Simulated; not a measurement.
# Cost against accuracy in the optics of SiO2 (Quartz)

Aim: to see which settings the spectrum of SiO2 (Quartz) depends on, and what each costs.

Program: an electronic-structure code. Level of theory: DFT, PBE, plane-wave PAW, default files, scalar-relativistic, independent-particle optical response without local fields. Results are calculated unless marked as measured.

## Step 1: Starting point

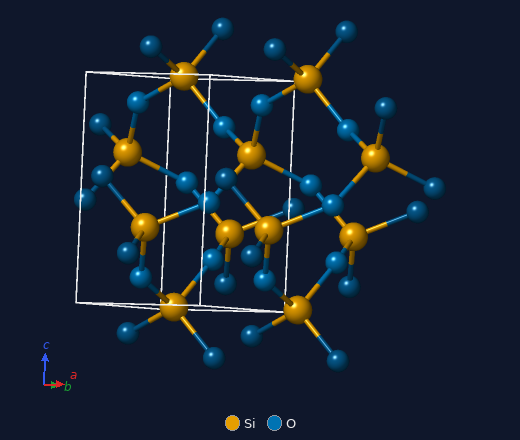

The cell as given, slightly off an axis (silicon orange, oxygen blue). 2×1×1 cells are drawn. Some periodic images of atoms are drawn too.

## Step 2: Spectrum

With the density converged, the vertical transitions are summed over the zone.

File input.yaml:

```yaml
crystal:
  lattice:
    - [4.9158, 0.0, 0.0]
    - [-2.4579, 4.2572076799, 0.0]
    - [0.0, 0.0, 5.4091]
  atoms:
    - { symbol: Si, position: [0.4697, 0.4697, 0.0] }
    - { symbol: Si, position: [0.0, 0.5303, 0.6666666667] }
    - { symbol: Si, position: [0.5303, 0.0, 0.3333333333] }
    - { symbol: O, position: [0.8538, 0.268, 0.4523333333] }
    - { symbol: O, position: [0.732, 0.5858, 0.7856666667] }
    - { symbol: O, position: [0.4142, 0.1462, 0.119] }
    - { symbol: O, position: [0.268, 0.8538, 0.5476666667] }
    - { symbol: O, position: [0.5858, 0.732, 0.2143333333] }
    - { symbol: O, position: [0.1462, 0.4142, 0.881] }
kpoints:
  mp_grid: { grid: [5, 5, 4] }
scf:
  occupations: { method: fixed }
hamiltonian:
  xc: pbe
  pseudopotentials: { kind: paw }
output:
  optics:
    e_range: [0, 14]
    de: 0.05
    sigma: 0.15
    nscf_kmesh: { grid: [6, 6, 4] }
    bands: { spectra_wanted_up_to: 14 }
```

On the command line:

```
> dft run input.yaml --threads 4 --pin off --max-ram 8192MiB --backend cpu --events-out ev --progress --plain --runs-dir out
```

Numbers of over 12 decimals in the logs are rounded to 6 here.

The log of the run:

```text
[...]
Crystal: 9 atoms, lattice volume = 113.199 Å³
Basis set: ecut = 420 eV, 2209 PW (Γ)
Bands: 33, of which v1, the nominal top of the filled ones, is band 24 counted from 1 (23 counted from 0)
[...]
Space group: P3121 (ITA 152), of the structure as read, at distance tolerance 4.8e-5 Å
k-points: 17 of 100 (time reversal used)
[...]
preconditioner: auto → Resta (q_TF=auto, 2.365 Å⁻¹)  ε∞=3.0  [insulator: Δε(μ)=6.003 eV  Ē_g=17.043 eV  n_scr=22 (ndim 8)  ℏωp=24.2 eV  f_vac=0.113  ε∞_Penn≈3.0]
[...]
SCF 1 converged in 8 iterations: F = -5322.120399 eV  dr2 = 2.51e-12
[...]
SCF converged after 8 iterations
Free energy (F): -5322.120399 eV
[...]
Fermi energy:    2.524000 eV
[...]
(head of the table of spectra)
# eps_inf(xx yy zz) = 2.560230 2.560230 2.573233
# eps_inf_bands = all
# eps_inf_summed_bands(xx yy zz) = 2.440142 2.440142 2.454184
# eps_inf_completed(xx yy zz) = 2.560230 2.560230 2.573233
# k_sum = mesh_cells
# eps2_relative_error = 0.0008
# eps_inf_relative_error = 0.0052
# f_sum_n_eff(xx yy zz) = 25.297038 25.297038 25.347047 of n_electrons = 48.000000
# f_sum_n_eff_momentum_only(xx yy zz) = 27.537833 27.537833 27.606599
# n_bands = 57
# n_bands_set_by = photon_energy
# valid_up_to_ev = 22.308030
# evaluated_top_ev = 45.200000
# all_electron_strengths = true
# band_completion = completed
# lanczos_steps = 7
# wanted_up_to_ev = 14.000000
# change_inside_cells = 0.0003 (estimated)
```

Elapsed: 45 s, on 4 threads of Arm Neoverse V1, shared host; peak memory 0.94 GiB.

Numbers from this step:

```
electronic dielectric constant ε∞, mean over x, y and z (by symmetry where fewer were run) : 2.565
absorption onset, first axis (α over 10⁴ cm⁻¹, or the direct gap if that lies higher)      : 7.332 eV
main peak of Im epsilon, first axis                                                        : 10.32 eV
least direct gap on the mesh                                                               : 6.309 eV
bands summed                                                                               : 57
spectra valid up to                                                                        : 22.31 eV
program's estimate of the k-sum error in Im epsilon                                        : 0.08 %
electrons in the f-sum                                                                     : 25.30
```

The Im ε has structure finer than the step of the table below, so its rows give means over 1 eV, whole bins alone (the curve runs from 0 to 14 eV). Peaks (eV: height): E ∥ x or y 10.3: 3.78, 12.3: 2.72; E ∥ z 9.9: 3.56, 10.9: 2.87, 11.8: 3.07, 12.9: 2.73.

Im ε against photon energy; means over each step:

| photon energy (eV) | E ∥ x or y | E ∥ z |
| --- | --- | --- |
| 5 | 0 | 0 |
| 6 | 4.3e-4 | 5.5e-5 |
| 7 | 0.0290 | 0.0223 |
| 8 | 0.566 | 0.596 |
| 9 | 1.46 | 1.83 |
| 10 | 3.21 | 3.10 |
| 11 | 2.90 | 2.50 |
| 12 | 2.51 | 2.55 |
| 13 | 2.31 | 2.38 |

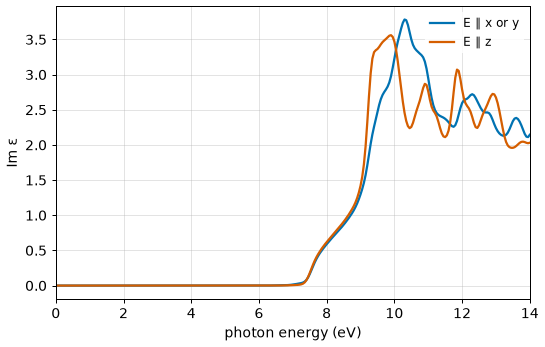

Im ε, plotted against photon energy.

## Step 3: Functional LDA

Another local or semilocal functional on the same cell shows how much of the result is the choice of functional.

This step: DFT, LDA, plane-wave PAW, default files, scalar-relativistic, independent-particle optical response without local fields.

input.yaml: that of step 2 with these lines changed.

```diff
@@ -20,3 +20,3 @@
 hamiltonian:
-  xc: pbe
+  xc: lda
   pseudopotentials: { kind: paw }
```

The log of the run:

```text
[...]
Crystal: 9 atoms, lattice volume = 113.199 Å³
Basis set: ecut = 420 eV, 2209 PW (Γ)
Bands: 33, of which v1, the nominal top of the filled ones, is band 24 counted from 1 (23 counted from 0)
[...]
k-points: 17 of 100 (time reversal used)
[...]
SCF 1 converged in 9 iterations: F = -5168.150995 eV  dr2 = 7.00e-13
[...]
SCF converged after 9 iterations
Free energy (F): -5168.150995 eV
[...]
Fermi energy:    2.183067 eV
[...]
(head of the table of spectra)
# eps_inf(xx yy zz) = 2.623731 2.623731 2.637533
# eps_inf_bands = all
# eps_inf_summed_bands(xx yy zz) = 2.506889 2.506889 2.521770
# eps_inf_completed(xx yy zz) = 2.623731 2.623731 2.637533
# k_sum = mesh_cells
# eps2_relative_error = 0.0007
# eps_inf_relative_error = 0.0051
# f_sum_n_eff(xx yy zz) = 25.497728 25.497728 25.559154 of n_electrons = 48.000000
# f_sum_n_eff_momentum_only(xx yy zz) = 27.892649 27.892649 27.962973
# n_bands = 58
# n_bands_set_by = photon_energy
# valid_up_to_ev = 23.239082
# evaluated_top_ev = 44.900000
# all_electron_strengths = true
# band_completion = completed
# lanczos_steps = 7
# wanted_up_to_ev = 14.000000
# change_inside_cells = 0.0003 (estimated)
```

Elapsed: 46 s, on 4 threads; peak memory 0.94 GiB; 3 min of CPU time.

Read-outs, printed or worked out from the files:

- electronic dielectric constant ε∞, mean over x, y and z (by symmetry where fewer were run): 2.628
- absorption onset, first axis (α over 10⁴ cm⁻¹, or the direct gap if that lies higher): 7.105 eV
- main peak of Im epsilon, first axis: 10.04 eV
- least direct gap on the mesh: 6.074 eV
- bands summed: 58
- spectra valid up to: 23.24 eV
- program's estimate of the k-sum error in Im epsilon: 0.07 %
- electrons in the f-sum: 25.50

The Im ε, E ∥ x or y has structure finer than the step of the table below, so its rows give means over 1 eV, whole bins alone (the curve runs from 0 to 14 eV). Peaks (eV: height): base run 10.3: 3.78, 12.3: 2.72; functional LDA 10.1: 4.04.

The runs together, line E ∥ x or y. Table of Im ε, E ∥ x or y by photon energy; means over each step:

| photon energy (eV) | base run | functional LDA |
| --- | --- | --- |
| 5 | 0 | 0 |
| 6 | 4.3e-4 | 0.00143 |
| 7 | 0.0290 | 0.0971 |
| 8 | 0.566 | 0.734 |
| 9 | 1.46 | 1.92 |
| 10 | 3.21 | 3.60 |
| 11 | 2.90 | 2.71 |
| 12 | 2.51 | 2.64 |
| 13 | 2.31 | 2.34 |

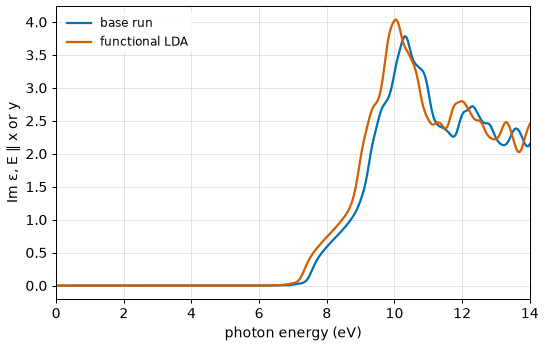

Im ε, E ∥ x or y, plotted against photon energy.

ε∞ goes from 2.56 to 2.63, the least direct gap goes from 6.31 to 6.07 eV, the onset goes from 7.33 to 7.10 eV and the main peak goes from 10.3 to 10.0 eV, at about the same cost.

## Step 4: Functional r2SCAN

The geometry of step 2 again, with the functional and the cutoff changed.

One rung up from the GGA: a meta-GGA.

This step: DFT, r2SCAN, plane-wave PAW, default files, scalar-relativistic, independent-particle optical response without local fields.

input.yaml: that of step 3 with these lines changed.

```diff
@@ -20,3 +20,3 @@
 hamiltonian:
-  xc: lda
+  xc: r2scan
   pseudopotentials: { kind: paw }
```

Total energies of two functionals don't compare. The cutoff isn't typed and follows the default for these files.

The log of the run:

```text
[...]
Crystal: 9 atoms, lattice volume = 113.199 Å³
Basis set: ecut = 500 eV, 2869 PW (Γ), exchange–correlation on 144×144×160 points (64 copies of the dense FFT grid, shifted against one another)
Bands: 33, of which v1, the nominal top of the filled ones, is band 24 counted from 1 (23 counted from 0)
[...]
k-points: 17 of 100 (time reversal used)
[...]
SCF 1 converged in 9 iterations: F = -5340.284941 eV  dr2 = 8.40e-12
[...]
SCF converged after 9 iterations
Free energy (F): -5340.284941 eV
[...]
Fermi energy:    2.058614 eV
[...]
(head of the table of spectra)
# eps_inf(xx yy zz) = 2.411383 2.411383 2.422378
# eps_inf_bands = all
# eps_inf_summed_bands(xx yy zz) = 2.292106 2.292106 2.304162
# eps_inf_completed(xx yy zz) = 2.411383 2.411383 2.422378
# k_sum = mesh_cells
# eps2_relative_error = 0.0008
# eps_inf_relative_error = 0.0048
# f_sum_n_eff(xx yy zz) = 26.236436 26.236436 26.293089 of n_electrons = 48.000000
# f_sum_n_eff_momentum_only(xx yy zz) = 26.038612 26.038612 26.114774
# n_bands = 57
# n_bands_set_by = photon_energy
# valid_up_to_ev = 23.566135
# evaluated_top_ev = 47.450000
# all_electron_strengths = true
# band_completion = completed
# lanczos_steps = 8
# wanted_up_to_ev = 14.000000
# change_inside_cells = 0.0003 (estimated)
```

It took 66 s on 4 threads; peak memory 1.2 GiB.

Read-outs, printed or worked out from the files:

```
electronic dielectric constant ε∞, mean over x, y and z (by symmetry where fewer were run) : 2.415
absorption onset, first axis (α over 10⁴ cm⁻¹, or the direct gap if that lies higher)      : 8.014 eV
main peak of Im epsilon, first axis                                                        : 11.12 eV
least direct gap on the mesh                                                               : 6.957 eV
bands summed                                                                               : 57
spectra valid up to                                                                        : 23.57 eV
program's estimate of the k-sum error in Im epsilon                                        : 0.08 %
electrons in the f-sum                                                                     : 26.24
```

The Im ε, E ∥ x or y has structure finer than the step of the table below, so its rows give means over 1 eV, whole bins alone (the curve runs from 0 to 14 eV). Peaks (eV: height): base run 10.3: 3.78, 12.3: 2.72; functional r2SCAN 11.1: 3.55.

The runs together, line E ∥ x or y. Im ε, E ∥ x or y against photon energy; means over each step:

| photon energy (eV) | base run | functional r2SCAN |
| --- | --- | --- |
| 5 | 0 | 0 |
| 6 | 4.3e-4 | 0 |
| 7 | 0.0290 | 0.00157 |
| 8 | 0.566 | 0.120 |
| 9 | 1.46 | 0.665 |
| 10 | 3.21 | 1.48 |
| 11 | 2.90 | 3.04 |
| 12 | 2.51 | 2.64 |
| 13 | 2.31 | 2.34 |

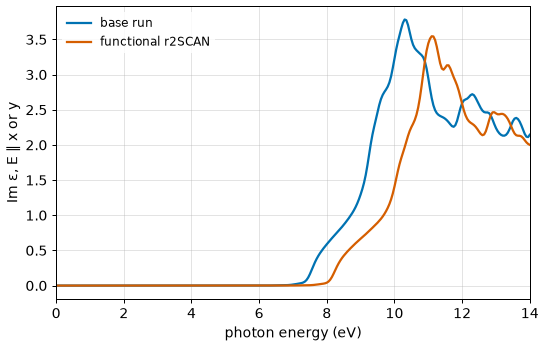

Im ε, E ∥ x or y against photon energy.

ε∞ goes from 2.56 to 2.42, the least direct gap goes from 6.31 to 6.96 eV, the onset goes from 7.33 to 8.01 eV and the main peak goes from 10.3 to 11.1 eV, at 1.5 times the base run's time.

## Step 5: Static response with local fields, r2SCAN

A static field by perturbation theory: the induced potential is included, and the Born charges come with it.

This step: DFT, r2SCAN, plane-wave PAW, default files, scalar-relativistic, static field response by perturbation theory with local fields.

input.yaml: that of step 4 with these lines changed.

```diff
@@ -22,8 +22,2 @@
   pseudopotentials: { kind: paw }
-output:
-  optics:
-    e_range: [0, 14]
-    de: 0.05
-    sigma: 0.15
-    nscf_kmesh: { grid: [6, 6, 4] }
-    bands: { spectra_wanted_up_to: 14 }
+dielectric: {}
```

The log of the run:

```text
[...]
Crystal: 9 atoms, lattice volume = 113.199 Å³
Basis set: ecut = 500 eV, 2869 PW (Γ), exchange–correlation on 144×144×192 points (64 copies of the dense FFT grid, shifted against one another)
Bands: 33, of which v1, the nominal top of the filled ones, is band 24 counted from 1 (23 counted from 0)
[...]
k-points: 51 of 100 (irreducible under 1 space group operation, time reversal used)
[...]
SCF 1 converged in 9 iterations: F = -5340.284942 eV  dr2 = 7.75e-12
[...]
DFPT response loops at Γ: preconditioner auto → none (the input reference at scf.mixing.eps_inf says where Resta's filter doesn't serve); β = 0.50; Broyden in place of MSR1
SCF converged after 9 iterations
Free energy (F): -5340.284942 eV
[...]
Fermi energy:    2.058614 eV
[...]
ε∞ (high-frequency dielectric tensor):
[...]
```

The job ended after 68 s (4 threads; peak memory 1.8 GiB).

Numbers from this step:

| Quantity | Value |
| --- | --- |
| electronic dielectric constant ε∞, mean over x, y and z (by symmetry where fewer were run) | 2.374 |

ε∞ with local fields:

```
2.36 0.00 0.00
0.00 2.36 0.00
0.00 0.00 2.39
```

Diagonal elements. Born, by row:

| atom | Z*xx (e) | Z*yy (e) | Z*zz (e) |
| --- | --- | --- | --- |
| Si1 | 3.499 | 3.18 | 3.453 |
| Si2 | 3.499 | 3.18 | 3.453 |
| Si3 | 3.02 | 3.658 | 3.453 |
| O4 | -1.331 | -2.009 | -1.726 |
| O5 | -2.255 | -1.084 | -1.726 |
| O6 | -1.423 | -1.916 | -1.726 |
| O7 | -1.423 | -1.916 | -1.726 |
| O8 | -1.331 | -2.009 | -1.726 |
| O9 | -2.255 | -1.084 | -1.726 |

The principal values of the ε∞ with local fields are 2.36, 2.36 and 2.39.

## Step 6: Runs side by side

Missteps, static runs and runs along another axis are left out of this table.

Times are for 4 threads of Arm Neoverse V1, shared host. The runs compared:

| no. | run | electronic dielectric constant ε∞, mean over x, y and z (by symmetry where fewer were run) | least direct gap on the mesh (eV) | absorption onset, first axis (α over 10⁴ cm⁻¹, or the direct gap if that lies higher) (eV) | main peak of Im epsilon, first axis (eV) | time | memory (GiB) |
| --- | --- | --- | --- | --- | --- | --- | --- |
| 1 | spectrum | 2.565 | 6.309 | 7.332 | 10.32 | 45 s | 0.94 |
| 2 | functional LDA | 2.628 | 6.074 | 7.105 | 10.04 | 46 s | 0.94 |
| 3 | functional r2SCAN | 2.415 | 6.957 | 8.014 | 11.12 | 66 s | 1.2 |

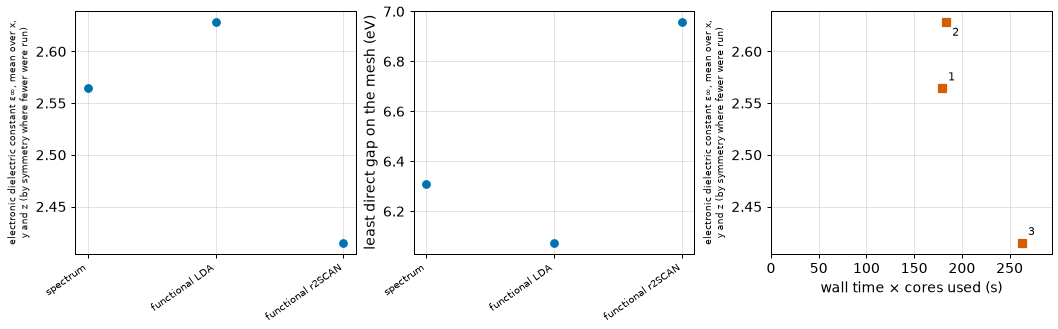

The series as plots; the last panel sets the first result against cost, with the runs numbered as in the table.

## Step 7: Outcome

```json
{
  "electronic dielectric constant ε∞, mean over x, y and z (by symmetry where fewer were run) (independent particles)": "2.56",
  "absorption onset, first axis (α over 10⁴ cm⁻¹, or the direct gap if that lies higher)": "7.33 eV",
  "main peak of Im epsilon, first axis": "10.3 eV",
  "electronic dielectric constant ε∞, mean over x, y and z (by symmetry where fewer were run) (static response with local fields, r2SCAN)": "2.37"
}
```

**Reading.** ε∞ moves most in “functional r2SCAN” (-6 %) and “functional LDA” (+2 %). The absorption coefficient passes 10⁴ cm⁻¹ only at 7.33 eV, 1.02 eV above the least direct gap: the lowest transitions are weak or forbidden for this polarisation, or few states take part. Across the runs of step 6 the electronic dielectric constant ε∞, mean over x, y and z (by symmetry where fewer were run) runs from 2.42 (functional r2SCAN) to 2.63 (functional LDA). In the base spectrum excitons and phonon-assisted transitions are missing, and so are local fields; PBE gaps are as a rule too small, which pulls the onset down and ε∞ up. In the base run ε includes the program's bounded estimate of what the bands above those summed add.

[Logs are printed without paths, hosts, clocks, repeated set-up lines and the standing remarks that a program may print on its own settings, such as how far it seeks lower states.]

[Hosts, paths, dates, database ids (printed as entryN), source tags and the programs' standing remarks are cut or masked in the printed files.]
